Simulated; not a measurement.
# Valence band of 1T-PtSe₂ monolayer compressed by 2 % at several photon energies

1T-PtSe₂ monolayer compressed by 2 %; a = 3.650 Å in the plane. Computed with PBEsol (a plane-wave cutoff of 420 eV and 12 × 12 × 1 k-points). Each shell's density of states is weighted with its atomic cross section and broadened (Gaussian of 0.35 eV, Lorentzian of 0.05 eV growing by 0.08 eV per eV of depth). Atoms further below the surface count less.

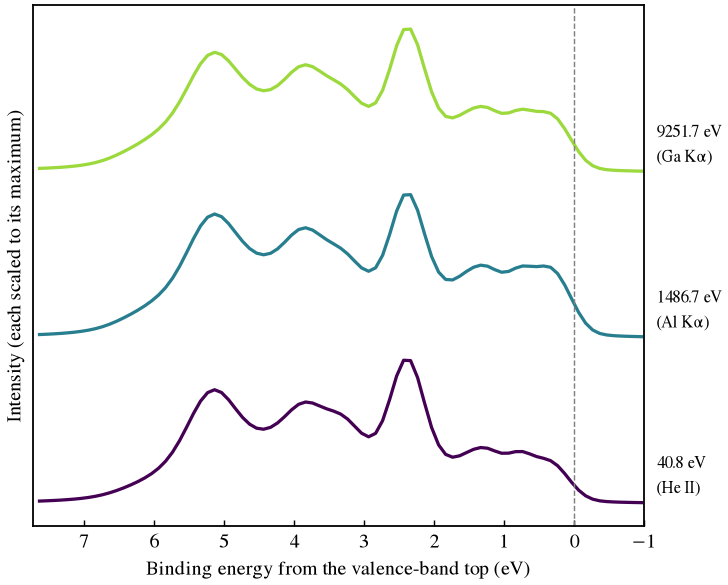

Shares of the plotted intensity:

| photon energy | Pt 5d (%) | Se 4p (%) |
| --- | --- | --- |
| 40.8 eV (He II) | 95 | 5 |
| 1486.7 eV (Al Kα) | 74 | 23 |
| 9251.7 eV (Ga Kα) | 76 | 17 |

The strongest peak in the plot stays near 2.4 eV at every photon energy. Se 4p gives 5 % of the plotted intensity at 40.8 eV and 17 % at 9251.7 eV. Another strong line lies outside the plot: Se 4s at 12.6 eV (with 9251.7 eV photons).

Kohn–Sham levels stand in for ionisation energies here, which is an approximation. The run has no spin–orbit coupling, which matters for Pt.

Measured cost: 12 s on 4 threads of Intel Xeon at 2.50GHz (Skylake/Cascade Lake), shared host (SCF, states at listed k-points and DOS, PBEsol, PtSe2, 3 atoms, k-mesh 12×12×1, cutoff 420 eV).
